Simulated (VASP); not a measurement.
## Band-structure run of MoTe₂ (part 1 of 3)

MoTe₂ (P6₃/mmc, 6 atoms in the cell), computed with Kohn-Sham DFT of a periodic cell, r2SCAN, spin-orbit coupling, VASP PAW PBE potentials, recommended, no spin polarisation (VASP 6.6.1).

The structure derives from an entry of the Crystallography Open Database.

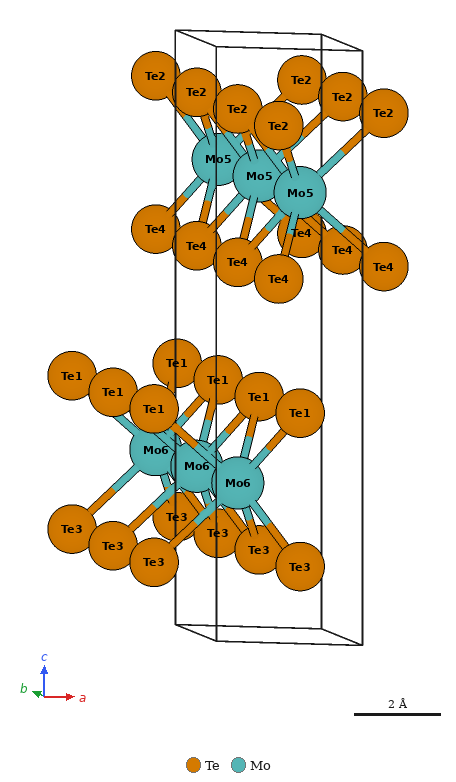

**Figure 1.** The structure as given in the input (ball-and-stick view of the cell of the calculation, repeated 1 × 3 × 1, seen slightly off an axis; bonded neighbours outside the cell are drawn too; atoms are numbered from 1 in the order of the input).

Key numbers:

```tsv
quantity	value
outcome	converged
space group (tolerance 0.01 Å)	P6₃/mmc (194)
electrons treated	52
free energy	−156.1577 eV
Fermi energy of the self-consistent step	8.329 eV
gap on the k-point mesh	0.92 eV
gap on the band path	0.82 eV
pressure	2.45 GPa
largest force (length of the vector)	0.031 eV/Å
hardware	4 threads of Intel Xeon (Granite Rapids), 64 GiB of memory available, shared host
```

INCAR:
```
PREC = Accurate
ENCUT = 520
EDIFF = 1E-6
ISMEAR = 0
SIGMA = 0.02
LREAL = False
LASPH = True
NELM = 80
ALGO = Normal
ISIF = 2
LWAVE = False
LCHARG = False
MAGMOM = 0 0 0 0 0 0 0 0 0 0 0 0 0 0 0 0 0 0
LORBIT = 11
LSORBIT = True
GGA_COMPAT = False
LMAXMIX = 4
METAGGA = R2SCAN
LMIXTAU = True
NBANDS = 68
KPAR = 4
```

KPOINTS:
```
Automatic mesh
0
Gamma
  6 6 2
```

KPOINTS_OPT:
```
path GMKGALHA,LM,KH
10
line-mode
reciprocal
 0.0000000000  0.0000000000  0.0000000000  G
 0.5000000000  0.0000000000  0.0000000000  M

 0.5000000000  0.0000000000  0.0000000000  M
 0.3333333333  0.3333333333  0.0000000000  K

 0.3333333333  0.3333333333  0.0000000000  K
 0.0000000000  0.0000000000  0.0000000000  G

 0.0000000000  0.0000000000  0.0000000000  G
 0.0000000000  0.0000000000  0.5000000000  A

 0.0000000000  0.0000000000  0.5000000000  A
 0.5000000000  0.0000000000  0.5000000000  L

 0.5000000000  0.0000000000  0.5000000000  L
 0.3333333333  0.3333333333  0.5000000000  H

 0.3333333333  0.3333333333  0.5000000000  H
 0.0000000000  0.0000000000  0.5000000000  A

 0.5000000000  0.0000000000  0.5000000000  L
 0.5000000000  0.0000000000  0.0000000000  M

 0.3333333333  0.3333333333  0.0000000000  K
 0.3333333333  0.3333333333  0.5000000000  H
```

POSCAR:
```
Te2Mo
1.0
    3.5182000000      0.0000000000      0.0000000000
   -1.7591000000      3.0468505756      0.0000000000
    0.0000000000      0.0000000000     13.9736000000
Te Mo
4 2
Direct
    0.6666666667      0.3333333333      0.3790000000
    0.3333333333      0.6666666667      0.8790000000
    0.6666666667      0.3333333333      0.1210000000
    0.3333333333      0.6666666667      0.6210000000
    0.6666666667      0.3333333333      0.7500000000
    0.3333333333      0.6666666667      0.2500000000
```

Launch command:
```bash
cat potpaw_PBE.64/Te/POTCAR potpaw_PBE.64/Mo_sv/POTCAR > POTCAR
mpirun -np 4 vasp_ncl > vasp.out
```

OSZICAR:
```
N       E                     dE             d eps       ncg     rms          rms(c)
DAV:   1     0.309242362382E+03    0.30924E+03   -0.27537E+04  2176   0.142E+03
DAV:   2    -0.143615067628E+03   -0.45286E+03   -0.43686E+03  2336   0.343E+02
DAV:   3    -0.171234106976E+03   -0.27619E+02   -0.26821E+02  2304   0.739E+01
DAV:   4    -0.171975267223E+03   -0.74116E+00   -0.73479E+00  2304   0.114E+01
DAV:   5    -0.171993660282E+03   -0.18393E-01   -0.18371E-01  2400   0.185E+00    0.251E+01
DAV:   6    -0.150236028156E+03    0.21758E+02   -0.71588E+00  2004   0.208E+01    0.903E+00
DAV:   7    -0.156543294961E+03   -0.63073E+01   -0.15675E+00  2104   0.775E+00    0.549E+00
DAV:   8    -0.156974340233E+03   -0.43105E+00   -0.92995E-01  2064   0.636E+00    0.422E+00
DAV:   9    -0.157288094276E+03   -0.31375E+00   -0.13964E-01  2012   0.240E+00    0.197E+00
DAV:  10    -0.156440477050E+03    0.84762E+00   -0.25440E-01  1952   0.357E+00    0.716E-01
[... 73 further cycles ...]
DAV:   9    -0.617827379556E+04   -0.14797E-06     1648
       N       E                     dE             ncg
DAV:   1     0.147968904902E+05   -0.11664E+05     1008
DAV:   2     0.122979897056E+05   -0.24989E+04      992
DAV:   3     0.121556316134E+05   -0.14236E+03      992
DAV:   4     0.121518179414E+05   -0.38137E+01      968
DAV:   5     0.121517198699E+05   -0.98071E-01     1032
DAV:   6     0.121517181477E+05   -0.17223E-02      952
DAV:   7     0.121517180978E+05   -0.49893E-04      996
DAV:   8     0.121517180960E+05   -0.17741E-05      824
DAV:   9     0.121517180959E+05   -0.74180E-07      636
```

Parts of OUTCAR:
```
PREC = Accurate
   ENCUT = 520
   EDIFF = 1E-6
   ISMEAR = 0
   LREAL = False
   LASPH = True
   NELM = 80
   ISIF = 2
   LORBIT = 11
   LSORBIT = True
   METAGGA = R2SCAN

 ion  position               nearest neighbor table
   1  0.667  0.333  0.379-   6 2.72   6 2.72   6 2.72   3 3.61
   2  0.333  0.667  0.879-   5 2.72   5 2.72   5 2.72   4 3.61
   3  0.667  0.333  0.121-   6 2.72   6 2.72   6 2.72   1 3.61
   4  0.333  0.667  0.621-   5 2.72   5 2.72   5 2.72   2 3.61
   5  0.667  0.333  0.750-   2 2.72   4 2.72   2 2.72   4 2.72   2 2.72   4 2.72
   6  0.333  0.667  0.250-   1 2.72   3 2.72   1 2.72   3 2.72   1 2.72   3 2.72

  LATTYP: Found a hexagonal cell.
 ALAT       =     3.5182000000
 C/A-ratio  =     3.9718037633

  Lattice vectors:

 A1 = (   3.5182000000,   0.0000000000,   0.0000000000)
 A2 = (  -1.7591000000,   3.0468505756,   0.0000000000)
 A3 = (   0.0000000000,   0.0000000000,  13.9736000000)

Analysis of symmetry for initial positions (statically):
=====================================================================
 Subroutine PRICEL returns:
 Original cell was already a primitive cell.

 Routine SETGRP: Setting up the symmetry group for a
 hexagonal supercell.

 Subroutine GETGRP returns: Found 24 space group operations
 (whereof 12 operations were pure point group operations)
 out of a pool of 24 trial point group operations.

The static configuration has the point symmetry D_3d.
 The point group associated with its full space group is D_6h.

Analysis of symmetry for dynamics (positions and initial velocities):
=====================================================================
 Subroutine PRICEL returns:
 Original cell was already a primitive cell.

 Routine SETGRP: Setting up the symmetry group for a
 hexagonal supercell.

 Subroutine GETGRP returns: Found 24 space group operations
 (whereof 12 operations were pure point group operations)
 out of a pool of 24 trial point group operations.

The dynamic configuration has the point symmetry D_3d.
 The point group associated with its full space group is D_6h.

Analysis of structural, dynamic, and magnetic symmetry:
=====================================================================
 Subroutine PRICEL returns:
 Original cell was already a primitive cell.

 Routine SETGRP: Setting up the symmetry group for a
 hexagonal supercell.

 Subroutine GETGRP returns: Found 24 space group operations
 (whereof 12 operations were pure point group operations)
 out of a pool of 24 trial point group operations.

The overall configuration has the point symmetry D_3d.
 The point group associated with its full space group is D_6h.

 Subroutine INISYM returns: Found 24 space group operations
 (whereof 12 operations are pure point group operations),
 and found     1 'primitive' translations

----------------------------------------------------------------------------------------

                                     Primitive cell

  volume of cell :     149.7890

  direct lattice vectors                    reciprocal lattice vectors
     3.518200000  0.000000000  0.000000000     0.284236257  0.164103880  0.000000000
    -1.759100000  3.046850576  0.000000000     0.000000000  0.328207759  0.000000000
     0.000000000  0.000000000 13.973600000     0.000000000  0.000000000  0.071563520

  length of vectors
     3.518200000  3.518200000 13.973600000     0.328207759  0.328207759  0.071563520

  position of ions in fractional coordinates (direct lattice)
     0.666666667  0.333333333  0.379000000
     0.333333333  0.666666667  0.879000000
     0.666666667  0.333333333  0.121000000
     0.333333333  0.666666667  0.621000000
     0.666666667  0.333333333  0.750000000
     0.333333333  0.666666667  0.250000000

  ion indices of the primitive-cell ions
   primitive index   ion index
                 1           1
                 2           2
                 3           3
                 4           4
                 5           5
                 6           6

----------------------------------------------------------------------------------------

 KPOINTS: Automatic mesh

Automatic generation of k-mesh.
 Grid dimensions read from file:
 generate k-points for:    6    6    2

 Generating k-lattice:

  Cartesian coordinates                     Fractional coordinates (reciprocal lattice)
     0.047372710  0.027350647  0.000000000     0.166666667  0.000000000  0.000000000
     0.000000000  0.054701293  0.000000000     0.000000000  0.166666667  0.000000000
     0.000000000  0.000000000  0.035781760     0.000000000  0.000000000  0.500000000

  Length of vectors
     0.054701293  0.054701293  0.035781760

  Shift w.r.t. Gamma in fractional coordinates (k-lattice)
     0.000000000  0.000000000  0.000000000

 Subroutine IBZKPT returns following result:
 ===========================================

 Found     14 irreducible k-points:

 Following reciprocal coordinates:
            Coordinates               Weight
  0.000000  0.000000  0.000000      1.000000
  0.166667  0.000000  0.000000      6.000000
  0.333333  0.000000  0.000000      6.000000
  0.500000  0.000000  0.000000      3.000000
  0.166667  0.166667  0.000000      6.000000
  0.333333  0.166667  0.000000     12.000000
  0.333333  0.333333  0.000000      2.000000
  0.000000  0.000000  0.500000      1.000000
  0.166667  0.000000  0.500000      6.000000
  0.333333  0.000000  0.500000      6.000000
  0.500000  0.000000  0.500000      3.000000
  0.166667  0.166667  0.500000      6.000000
  0.333333  0.166667  0.500000     12.000000
  0.333333  0.333333  0.500000      2.000000
   k-points           NKPTS =     14   k-points in BZ     NKDIM =     14   number of bands    NBANDS=     68
   number of dos      NEDOS =    301   number of ions     NIONS =      6
   total plane-waves  NPLWV =  84672
   dimension x,y,z NGX =    28 NGY =   28 NGZ =  108
   dimension x,y,z NGXF=    56 NGYF=   56 NGZF=  216
   ions per type =               4   2
   NGX,Y,Z   is equivalent  to a cutoff of  13.23, 13.23, 12.85 a.u.
   NGXF,Y,Z  is equivalent  to a cutoff of  26.46, 26.46, 25.70 a.u.
 SYSTEM =  unknown system
   PREC   = accura    normal or accurate (medium, high low for compatibility)
   ISTART =      0    job   : 0-new  1-cont  2-samecut
   ICHARG =      2    charge: 1-file 2-atom 10-const
   ISPIN  =      1    spin polarized calculation?
   LNONCOLLINEAR =      T non collinear calculations
   LSORBIT =      T    spin-orbit coupling
   LASPH  =      T    aspherical Exc in radial PAW
   ENCUT  =  520.0 eV  38.22 Ry    6.18 a.u.   6.54  6.54 25.98*2*pi/ulx,y,z
   NELM   =     80;   NELMIN=  2; NELMDL= -5     # of ELM steps
   EDIFF  = 0.1E-05   stopping-criterion for ELM
   LREAL  =      F    real-space projection
   EDIFFG = 0.1E-04   stopping-criterion for IOM
   NSW    =      0    number of steps for IOM
   IBRION =     -1    ionic relax: 0-MD 1-quasi-New 2-CG
   NFREE  =      0    steps in history (QN), initial steepest desc. (CG)
   ISIF   =      2    stress and relaxation
   ISYM   =      2    0-nonsym 1-usesym 2-fastsym
   POTIM  = 0.5000    time-step for ionic-motion
   TEBEG  =    0.0;   TEEND  =   0.0 temperature during run
   PSTRESS=    0.0 pullay stress
   NELECT =      52.0000    total number of electrons
   NUPDOWN=      -1.0000    fix difference up-down
   EMIN   =  10.00;   EMAX   =-10.00  energy-range for DOS
   EFERMI =   0.00;   METHOD = LEGACY
   ISMEAR =     0;   SIGMA  =   0.02  broadening in eV -4-tet -1-fermi 0-gaus
   EFERMI_NEDOS =   21; number of points for ismear=-14 and -15
   IALGO  =     38    algorithm
   IMIX   =      4    mixing-type and parameters
     AMIX     =   0.40;   BMIX     =  1.00
     AMIX_MAG =   1.60;   BMIX_MAG =  1.00
  volume/ion in A,a.u.               =      24.96       168.47
  Fermi-wavevector in a.u.,A,eV,Ry     =   1.150578  2.174277 18.011787  1.323829
  Thomas-Fermi vector in A             =   2.287241
   LORBIT       =     11    0 simple, 1 ext, 2 COOP (PROOUT), +10 PAW based schemes
   METAGGA = R2SCAN    functional components
   LHFCALC =     F    Hartree Fock is set to
   AEXX    =    0.0000 exact exchange contribution
   IVDW    =     0    specifies the selected vdW correction
   LEPSILON=     F    determine dielectric tensor
   LRPA    =     F    only Hartree local field effects (RPA)
 Gauss-broadening in eV      SIGMA  =   0.02
  energy-cutoff  :      520.00
  volume of cell :      149.79
 maximum number of plane-waves:      8190
 NGX is ok and might be reduce to    28
   NGX = 13   NGY = 13   NGZ = 51

 number of electron      51.9999997 magnetization       0.0000000      0.0000000      0.0000000

 number of electron      51.9999997 magnetization      -0.0000000      0.0000000     -0.0000000

 number of electron      51.9999997 magnetization       0.0000000      0.0000000     -0.0000000

 Free energy of the ion-electron system (eV)
  ---------------------------------------------------
  ext. energy  EPLUGINS =         0.00000000
  ---------------------------------------------------
  free energy    TOTEN  =      -156.15773680 eV

  energy without entropy =     -156.15773680  energy(sigma->0) =     -156.15773680

 E-fermi :   8.3285     XC(G=0): -11.0250     alpha+bet :-13.7441

 val. band max:        8.0960801444   @ k =   0.0000   0.0000   0.0000
 cond. band min:       9.0175820107   @ k =   0.1667   0.1667   0.0000
 fundamental gap:      0.9215018663
 Fermi energy:         8.3285304935

 k-point     1 :       0.0000    0.0000    0.0000
  band No.  band energies     occupation
      1     -54.7007      1.00000
      2     -54.7007      1.00000
      3     -54.7007      1.00000
      4     -54.7007      1.00000
      5     -29.6928      1.00000
      6     -29.6928      1.00000
      7     -29.6928      1.00000
      8     -29.6928      1.00000
      9     -27.3174      1.00000
     10     -27.3174      1.00000
     11     -27.3174      1.00000
     12     -27.3174      1.00000
     13     -27.2267      1.00000
     14     -27.2267      1.00000
     15     -27.2267      1.00000
     16     -27.2267      1.00000
     17      -5.5352      1.00000
     18      -5.5352      1.00000
     19      -5.2066      1.00000
     20      -5.2066      1.00000
     21      -4.6022      1.00000
     22      -4.6022      1.00000
     23      -4.0781      1.00000
     24      -4.0781      1.00000
     25       1.8813      1.00000
     26       1.8813      1.00000
     27       3.2327      1.00000
     28       3.2327      1.00000
     29       4.7672      1.00000
     30       4.7672      1.00000
     31       6.0462      1.00000
     32       6.0462      1.00000
     33       6.0981      1.00000
     34       6.0981      1.00000
     35       6.1364      1.00000
     36       6.1364      1.00000
     37       6.1504      1.00000
     38       6.1504      1.00000
     39       6.7126      1.00000
     40       6.7126      1.00000
     41       6.7989      1.00000
     42       6.7989      1.00000
     43       7.0436      1.00000
     44       7.0436      1.00000
     45       7.0692      1.00000
     46       7.0692      1.00000
     47       7.0780      1.00000
     48       7.0780      1.00000
     49       7.6358      1.00000
     50       7.6358      1.00000
     51       8.0961      1.00000
     52       8.0961      1.00000
     53      10.7805      0.00000
     54      10.7805      0.00000
     55      10.9136      0.00000
     56      10.9136      0.00000
     57      11.0599      0.00000
     58      11.0599      0.00000
     59      11.3481      0.00000
     60      11.3481      0.00000
     61      11.3925      0.00000
     62      11.3925      0.00000
     63      11.5363      0.00000
     64      11.5363      0.00000

 k-point     2 :       0.1667    0.0000    0.0000
  band No.  band energies     occupation
      1     -54.6979      1.00000
      2     -54.6979      1.00000
      3     -54.6979      1.00000
      4     -54.6979      1.00000
      5     -29.7023      1.00000
      6     -29.7023      1.00000
      7     -29.7023      1.00000
      8     -29.7023      1.00000
      9     -27.3212      1.00000
     10     -27.3212      1.00000
     11     -27.3212      1.00000
     12     -27.3212      1.00000
     13     -27.2499      1.00000
     14     -27.2499      1.00000
     15     -27.2499      1.00000
     16     -27.2499      1.00000
     17      -5.1274      1.00000
     18      -5.1274      1.00000
     19      -4.8054      1.00000
     20      -4.8054      1.00000
     21      -4.3034      1.00000
     22      -4.3034      1.00000
     23      -3.8181      1.00000
     24      -3.8181      1.00000
     25       2.3093      1.00000
     26       2.3093      1.00000
     27       3.6171      1.00000
     28       3.6171      1.00000
     29       4.5404      1.00000
     30       4.5404      1.00000
     31       5.2489      1.00000
     32       5.2489      1.00000
     33       5.3237      1.00000
     34       5.3237      1.00000
     35       5.7883      1.00000
     36       5.7883      1.00000
     37       6.3749      1.00000
     38       6.3749      1.00000
     39       6.3898      1.00000
     40       6.3898      1.00000
     41       6.4380      1.00000
     42       6.4380      1.00000
     43       6.4828      1.00000
     44       6.4828      1.00000
     45       6.7913      1.00000
     46       6.7913      1.00000
     47       7.0632      1.00000
     48       7.0632      1.00000
     49       7.6307      1.00000
     50       7.6307      1.00000
     51       7.7155      1.00000
     52       7.7155      1.00000
     53      10.0017      0.00000
     54      10.0017      0.00000
     55      10.2123      0.00000
     56      10.2123      0.00000
     57      10.2980      0.00000
     58      10.2980      0.00000
     59      10.5199      0.00000
     60      10.5199      0.00000
     61      10.6485      0.00000
     62      10.6485      0.00000
     63      10.9719      0.00000
     64      10.9719      0.00000
```
